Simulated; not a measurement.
# AlSiH₂ (quartet): one geometry, many settings at distance Si1–Al2 = 2.669 Å

Aim: run AlSiH₂ (quartet) at one geometry under a spread of methods and options, and see what each costs and gives.

Method: the settings change from run to run; program: unnamed code, Gaussian basis.

36 further runs of the same task are left out: 14 for a known fault of the program, 14 that didn't finish, 8 set aside as unsound or not needed.

## Step 1: What is computed

The geometry derives from a PBE0/def2-TZVP stationary point (not a proven minimum). One bond is set to the value named and the two fragments are kept rigid.

4 atoms, charge 0, spin multiplicity 4.

Atoms are counted from 1 here; the program's logs count them from 0.

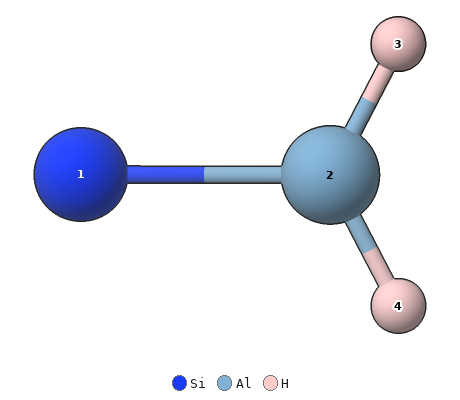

The geometry (silicon blue, aluminium light blue, hydrogen pink); atoms are numbered from 1 in the order of the file.

## Step 2: CCSD(T) on ROHF/def2-SVP

File in.yaml:

```yaml
crystal:
  periodic: [false, false, false]
  atoms:
    - {symbol: Si, position_ang: [0.000000, 0.000000, 1.381551]}
    - {symbol: Al, position_ang: [0.000000, 0.000000, -1.287449]}
    - {symbol: H, position_ang: [0.000000, 1.405470, -2.016099]}
    - {symbol: H, position_ang: [0.000000, -1.405470, -2.016099]}
basis:
  gaussian: {orbitals: def2-SVP}
magnetization: {spin_polarized: false, initial_magnetization: 3}
correlation: {method: ccsd_t, electrons: outside_noble_gas, diis_vectors: 1}
```

Started as:

```console
$ dft run in.yaml --threads 1 --pin off --events-out ev --progress --plain --max-ram 2393MiB
```

The program printed:

```text
Functional definition: HF
  name "HF"
  cite "Fock, Z. Phys. 61, 126 (1930) doi:10.1007/BF01340294"
  parent pbe
  exchange = exact_x
  correlation = 0
428 factors; integrals over basis functions are off by at most 1.2e-3 eV
mean field evaluation 1: about -14468.6535 eV, gradient 8.2e0 eV
mean field evaluation 2: about -14468.6559 eV, gradient 8.3e0 eV
mean field evaluation 4: about -14469.5703 eV, gradient 9.6e-1 eV
mean field evaluation 8: about -14469.6146 eV, gradient 2.1e-1 eV
mean field evaluation 16: about -14469.5667 eV, gradient 9.6e-1 eV
mean field evaluation 32: about -14466.2687 eV, gradient 3.8e0 eV
mean field evaluation 64: about -14466.2555 eV, gradient 2.3e-2 eV
mean field -14469.61869745 eV, -531.7486792714 hartree, gradient 1.7e-6 eV, S^2 3.750000; 2 other end points of the search recorded, 0 dependent functions left out
determinant -14469.61869745 eV, -531.7486792714 hartree, with singles and doubles -14473.58199451 eV, -531.8943277519 hartree
determinant -14466.89940696 eV, -531.6487471891 hartree, with singles and doubles -14471.03763212 eV, -531.8008241586 hartree
determinant -14466.25548566 eV, -531.6250835179 hartree, with singles and doubles -14470.61279146 eV, -531.7852115526 hartree
10 core orbitals not correlated: weight in the atoms' cores, before any rotation towards them, 1.000 or more for the frozen orbitals, at most 0.000 for the correlated occupied ones
reference -14469.61869745 eV, -531.7486792714 hartree; 6, 3 occupied and 30, 33 virtual orbitals, 428 factors
second order -3.05934828 eV of doubles, -0.01867355 eV of singles
cycle   1  -3.96336840 eV  change   -7.1e-5 eV  update   7.8e-4
cycle   2  -3.96334754 eV  change    2.1e-5 eV  update   4.9e-4
cycle   3  -3.96328641 eV  change    6.1e-5 eV  update   1.9e-4
cycle   4  -3.96326749 eV  change    1.9e-5 eV  update   9.8e-5
cycle   5  -3.96330680 eV  change   -3.9e-5 eV  update   5.6e-5
cycle   6  -3.96333516 eV  change   -2.8e-5 eV  update   3.0e-5
cycle   7  -3.96335196 eV  change   -1.7e-5 eV  update   1.5e-5
cycle   8  -3.96335856 eV  change   -6.6e-6 eV  update   9.3e-6
cycle   9  -3.96336431 eV  change   -5.8e-6 eV  update   6.1e-6
cycle  10  -3.96336771 eV  change   -3.4e-6 eV  update   3.8e-6
perturbative correction -0.10961217 eV, -0.0040281729 hartree
Total energy: -14473.69167733 eV, -531.8983585212 hartree
```

It took 0.96 s on 1 thread of Intel Xeon 6975P-C, shared host.

From the report: correlation -4.0730 eV; T1 0.029; largest double amplitude 0.06.

## Step 3: CASCI(3,7)/6-31G

Changes to in.yaml since step 2:

```diff
@@ -8,4 +8,5 @@
 basis:
-  gaussian: {orbitals: def2-SVP}
+  gaussian: {orbitals: 6-31G}
 magnetization: {spin_polarized: false, initial_magnetization: 3}
-correlation: {method: ccsd_t, electrons: outside_noble_gas, diis_vectors: 1}
+hamiltonian: {pseudopotentials: {relativity: scalar}}
+correlation: {active_space: {window: {electrons: 3, orbitals: 7}, fixed_orbitals: true}}
```

Same command.

The program printed:

```text
Functional definition: HF
  name "HF"
  cite "Fock, Z. Phys. 61, 126 (1930) doi:10.1007/BF01340294"
  parent pbe
  exchange = exact_x
  correlation = 0
345 factors; integrals over basis functions are off by at most 1.5e-4 eV
mean field evaluation 1: about -14497.3778 eV, gradient 7.0e0 eV
mean field evaluation 2: about -14497.3809 eV, gradient 7.0e0 eV
mean field evaluation 4: about -14498.2213 eV, gradient 9.5e-1 eV
mean field evaluation 8: about -14498.2737 eV, gradient 1.1e-2 eV
mean field -14498.27370354 eV, -532.8017313224 hartree, gradient 2.8e-6 eV, S^2 3.750000; 0 other end points of the search recorded, 0 dependent functions left out
reference -14498.27370354 eV, -532.8017313224 hartree; 16, 13 occupied and 14, 17 virtual orbitals, 345 factors
state -14498.29750470 eV, -532.8026059988 hartree
Total energy: -14498.29750470 eV, -532.8026059988 hartree
Relativity: scalar
```

Wall time 0.15 s (1 thread of Intel Xeon 6975P-C, shared host).

From the report: 12 determinants; active occupations 1.00, 1.00, 1.00, 0.00, 0.00, 0.00, 0.00.

## Step 4: BCCD on UHF/6-31G*

File in.yaml:

```yaml
crystal:
  periodic: [false, false, false]
  atoms:
    - {symbol: Si, position_ang: [0.000000, 0.000000, 1.381551]}
    - {symbol: Al, position_ang: [0.000000, 0.000000, -1.287449]}
    - {symbol: H, position_ang: [0.000000, 1.405470, -2.016099]}
    - {symbol: H, position_ang: [0.000000, -1.405470, -2.016099]}
basis:
  gaussian: {orbitals: "6-31G*"}
magnetization: {spin_polarized: true, initial_magnetization: 3}
correlation: {method: bccd, electrons: outside_noble_gas}
output: {forces: true}
```

Launched as before.

The program printed:

```text
Functional definition: HF
  name "HF"
  cite "Fock, Z. Phys. 61, 126 (1930) doi:10.1007/BF01340294"
  parent pbe
  exchange = exact_x
  correlation = 0
394 factors; integrals over basis functions are off by at most 6.7e-4 eV
mean field evaluation 1: about -14472.5667 eV, gradient 6.7e0 eV
mean field evaluation 2: about -14472.5841 eV, gradient 6.7e0 eV
mean field evaluation 4: about -14473.4301 eV, gradient 9.4e-1 eV
mean field evaluation 8: about -14473.4909 eV, gradient 1.3e-1 eV
mean field evaluation 16: about -14472.5666 eV, gradient 6.7e0 eV
mean field evaluation 32: about -14470.8908 eV, gradient 7.6e-2 eV
mean field evaluation 64: about -14470.8702 eV, gradient 6.5e-1 eV
mean field -14473.49200023 eV, -531.8910205232 hartree, gradient 2.1e-6 eV, S^2 3.756339; 2 other end points of the search recorded, 0 dependent functions left out
determinant -14473.49200023 eV, -531.8910205232 hartree, with singles and doubles -14476.79821228 eV, -532.0125215752 hartree
determinant -14470.89108263 eV, -531.7954385644 hartree, with singles and doubles -14474.34322113 eV, -531.9223023145 hartree
determinant -14470.21413941 eV, -531.7705613600 hartree, with singles and doubles -14473.91027572 eV, -531.9063918641 hartree
10 core orbitals not correlated: weight in the atoms' cores, before any rotation towards them, 1.000 or more for the frozen orbitals, at most 0.000 for the correlated occupied ones
reference -14473.49200023 eV, -531.8910205232 hartree; 6, 3 occupied and 26, 29 virtual orbitals, 394 factors
second order -2.49462875 eV of doubles, -0.00000000 eV of singles
cycle   1  -3.30638808 eV  change   -1.8e-4 eV  update   6.8e-3
cycle   2  -3.30298584 eV  change    3.4e-3 eV  update   3.1e-3
cycle   3  -3.30255454 eV  change    4.3e-4 eV  update   1.9e-3
cycle   4  -3.30340573 eV  change   -8.5e-4 eV  update   9.2e-4
cycle   5  -3.30359481 eV  change   -1.9e-4 eV  update   3.1e-4
cycle   6  -3.30361869 eV  change   -2.4e-5 eV  update   1.1e-4
cycle   7  -3.30364260 eV  change   -2.4e-5 eV  update   3.9e-5
cycle   8  -3.30364328 eV  change   -6.8e-7 eV  update   1.4e-5
cycle   9  -3.30363895 eV  change    4.3e-6 eV  update   5.5e-6
cycle  10  -3.30363730 eV  change    1.6e-6 eV  update   2.3e-6
cycle  11  -3.30363720 eV  change    9.6e-8 eV  update   1.0e-6
the calculation of the forces begins
Total energy: -14476.79563743 eV, -532.0124269511 hartree
Atom 0 at     0.000000     0.000000     1.381551 Å, force    -0.000000     0.000000    -1.347359 eV/Å
Atom 1 at     0.000000     0.000000    -1.287449 Å, force     0.000000     0.000000     1.365569 eV/Å
Atom 2 at     0.000000     1.405470    -2.016099 Å, force     0.000000     0.122389    -0.009105 eV/Å
Atom 3 at     0.000000    -1.405470    -2.016099 Å, force     0.000000    -0.122389    -0.009105 eV/Å
Dipole moment:     0.000000    -0.000000    -0.337651 e Å
```

Wall time 1.5 s (1 thread of Intel Xeon 6975P-C, shared host).

From the report: ⟨S²⟩ of the determinant 3.756 (pure quartet: 3.75); correlation -3.3036 eV; largest double amplitude 0.05.

## Step 5: CASSCF(3,4)/STO-3G

Changes to in.yaml since step 4:

```diff
@@ -8,5 +8,5 @@
 basis:
-  gaussian: {orbitals: "6-31G*"}
-magnetization: {spin_polarized: true, initial_magnetization: 3}
-correlation: {method: bccd, electrons: outside_noble_gas}
-output: {forces: true}
+  gaussian: {orbitals: STO-3G}
+magnetization: {spin_polarized: false, initial_magnetization: 3}
+correlation: {active_space: {window: {electrons: 3, orbitals: 4}}}
+scf: {lower_state_search: off}
```

Same command.

The program printed:

```text
Functional definition: HF
  name "HF"
  cite "Fock, Z. Phys. 61, 126 (1930) doi:10.1007/BF01340294"
  parent pbe
  exchange = exact_x
  correlation = 0
these checks for a lower state are left out or cut short: stability, starts, cluster_reference, orbital_swaps, neighbouring_geometries, increment
210 factors; integrals over basis functions are off by at most 3.2e-5 eV
mean field evaluation 1: about -14300.8762 eV, gradient 1.2e1 eV
mean field evaluation 2: about -14300.8796 eV, gradient 1.2e1 eV
mean field evaluation 4: about -14302.1373 eV, gradient 1.5e0 eV
mean field evaluation 8: about -14302.1987 eV, gradient 4.8e-3 eV
mean field -14302.19805197 eV, -525.5960840320 hartree, gradient 9.9e-6 eV, S^2 3.750000; 0 other end points of the search recorded, 0 dependent functions left out
reference -14302.19805197 eV, -525.5960840320 hartree; 16, 13 occupied and 4, 7 virtual orbitals, 210 factors
state -14302.19805197 eV, -525.5960840320 hartree
Total energy: -14302.19805197 eV, -525.5960840320 hartree
Checks for a lower state left out: stability, starts, cluster_reference, orbital_swaps, neighbouring_geometries, increment
```

It took 0.06 s on 1 thread of Intel Xeon 6975P-C, shared host.

From the report: 4 determinants; active occupations 1.00, 1.00, 1.00, 0.00. With so small a space the active step adds no correlation: the energy is the mean field's.

## Step 6: CISDT/STO-3G

Changes to in.yaml since step 5:

```diff
@@ -10,3 +10,4 @@
 magnetization: {spin_polarized: false, initial_magnetization: 3}
-correlation: {active_space: {window: {electrons: 3, orbitals: 4}}}
-scf: {lower_state_search: off}
+hamiltonian: {pseudopotentials: {relativity: scalar}}
+correlation: {active_space: {ras: {orbitals: [3, 3, 4], electrons: 9, max_holes: 3, max_particles: 3}, fixed_orbitals: true}}
+output: {forces: true}
```

The command is unchanged.

The program printed:

```text
Functional definition: HF
  name "HF"
  cite "Fock, Z. Phys. 61, 126 (1930) doi:10.1007/BF01340294"
  parent pbe
  exchange = exact_x
  correlation = 0
210 factors; integrals over basis functions are off by at most 3.2e-5 eV
mean field evaluation 1: about -14322.6527 eV, gradient 1.2e1 eV
mean field evaluation 2: about -14322.6561 eV, gradient 1.2e1 eV
mean field evaluation 4: about -14323.9005 eV, gradient 1.5e0 eV
mean field evaluation 8: about -14323.9577 eV, gradient 4.4e-3 eV
mean field -14323.95708948 eV, -526.3957139114 hartree, gradient 9.9e-6 eV, S^2 3.750000; 0 other end points of the search recorded, 0 dependent functions left out
reference -14323.95708948 eV, -526.3957139114 hartree; 16, 13 occupied and 4, 7 virtual orbitals, 210 factors
state -14325.62756368 eV, -526.4571027061 hartree
the calculation of the forces begins
Total energy: -14325.62756368 eV, -526.4571027061 hartree
Relativity: scalar
Atom 0 at     0.000000     0.000000     1.381551 Å, force    -0.000000     0.000000    -3.218060 eV/Å
Atom 1 at     0.000000     0.000000    -1.287449 Å, force    -0.000000     0.000000     2.264628 eV/Å
Atom 2 at     0.000000     1.405470    -2.016099 Å, force     0.000000    -1.385934     0.476716 eV/Å
Atom 3 at     0.000000    -1.405470    -2.016099 Å, force    -0.000000     1.385934     0.476716 eV/Å
Dipole moment:    -0.000000     0.000000    -0.097396 e Å
```

Run time: 0.66 s. Hardware: 1 thread of Intel Xeon 6975P-C, shared host.

From the report: 2,312 determinants.

[end of part 1 of 2]
